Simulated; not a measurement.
## Single-point calculation of CH2ClMg (charge −1)

System: CH2ClMg, charge −1, SMILES [CH2-][Mg][Cl].
Method: RHF-CCSD(T), frozen core/def2-TZVPPD.

The geometry is a minimum found at another level. The geometry comes from this level: PBE0-D4/def2-TZVPD.

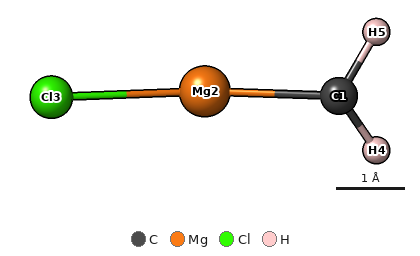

**Figure 1.** The structure (ball-and-stick view, seen at a tilt; atoms are numbered from 1 in the order of the input). Sticks mark near contacts.

**Input file**
```yaml
crystal:
  periodic: [false, false, false]
  atoms:
    - {symbol: C, position_ang: [-0.557204, 0.716659, -0.505178]}
    - {symbol: Mg, position_ang: [0.543401, -0.651041, 0.459172]}
    - {symbol: Cl, position_ang: [2.377474, -1.781637, 1.251841]}
    - {symbol: H, position_ang: [-1.184676, 0.343142, -1.329552]}
    - {symbol: H, position_ang: [-1.178985, 1.372877, 0.123716]}
basis:
  gaussian: {orbitals: "def2-TZVPPD.json"}
total_charge: -1
correlation: {method: ccsd_t}
```

Launch command:
```bash
dft run in.yaml --threads 2 --pin off --events-out ev --progress --plain --max-ram 4352MiB
```

**Output**
```
Functional definition: HF
  name "HF"
  cite "Fock, Z. Phys. 61, 126 (1930) doi:10.1007/BF01340294"
  parent pbe
  exchange = exact_x
  correlation = 0
1004 factors; integrals over basis functions are off by at most 6.7e-4 eV
mean field evaluation 1: about -18996.0881 eV, gradient 2.4e1 eV
mean field evaluation 2: about -18996.1244 eV, gradient 2.4e1 eV
mean field evaluation 4: about -18998.1828 eV, gradient 3.0e0 eV
mean field evaluation 8: about -18998.2714 eV, gradient 6.5e-1 eV
mean field evaluation 16: about -18998.2797 eV, gradient 2.7e-6 eV
mean field evaluation 32: about -18989.7409 eV, gradient 1.5e1 eV
mean field evaluation 64: about -18983.2806 eV, gradient 3.0e1 eV
mean field -18998.27970379 eV, -698.1739016179 hartree, gradient 2.7e-6 eV, S^2 0.000000; 2 other end points of the search recorded, 0 dependent functions left out; unrestricted orbitals would lower it
7 core orbitals not correlated: weight in the atoms' cores, before any rotation towards them, 1.000 or more for the frozen orbitals, at most 0.000 for the correlated occupied ones
reference -18998.27970379 eV, -698.1739016179 hartree; 12, 12 occupied and 138, 138 virtual orbitals, 1004 factors
second order -16.16298632 eV of doubles, -0.00000000 eV of singles
cycle   1  -16.58270301 eV  change   -4.2e-1 eV  update   9.2e-2
cycle   2  -16.89919000 eV  change   -3.2e-1 eV  update   3.5e-2
cycle   3  -17.00555500 eV  change   -1.1e-1 eV  update   1.9e-2
cycle   4  -17.00581960 eV  change   -2.6e-4 eV  update   7.0e-3
cycle   5  -17.00057903 eV  change    5.2e-3 eV  update   3.7e-3
cycle   6  -17.00119604 eV  change   -6.2e-4 eV  update   1.4e-3
cycle   7  -17.00152484 eV  change   -3.3e-4 eV  update   8.9e-4
cycle   8  -17.00154813 eV  change   -2.3e-5 eV  update   5.2e-4
cycle   9  -17.00168184 eV  change   -1.3e-4 eV  update   2.8e-4
cycle  10  -17.00169929 eV  change   -1.7e-5 eV  update   1.2e-4
cycle  11  -17.00162342 eV  change    7.6e-5 eV  update   5.3e-5
cycle  12  -17.00165483 eV  change   -3.1e-5 eV  update   2.4e-5
cycle  13  -17.00165530 eV  change   -4.7e-7 eV  update   7.6e-6
```

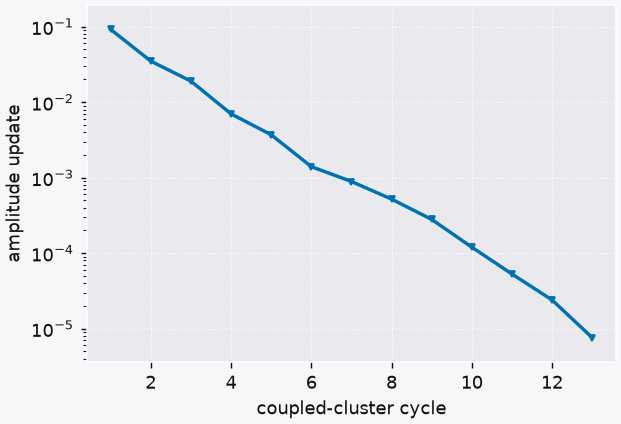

**Figure 2.** Convergence of the coupled-cluster equations: amplitude update against the coupled-cluster cycle. The residual falls at every step.

```
perturbative correction -0.66011185 eV, -0.0242586632 hartree
Total energy: -19015.94147095 eV, -698.8229595893 hartree
```

**Results in brief**

| quantity | value |
| --- | --- |
| outcome | converged |
| total energy | −19015.9415 eV |
| mean-field energy | −18998.2797 eV |
| CCSD correlation | −17.0017 eV |
| (T) correction | −0.6601 eV |
| T1 diagnostic | 0.013 |
| SCF solution under orbital rotations | stable within restricted orbitals |
| hardware | 2 threads of Arm Neoverse V2, 95 GiB of memory available, shared host |
| wall time | 34 s (CPU time 66 s) |
| peak memory | 1.2 GiB |
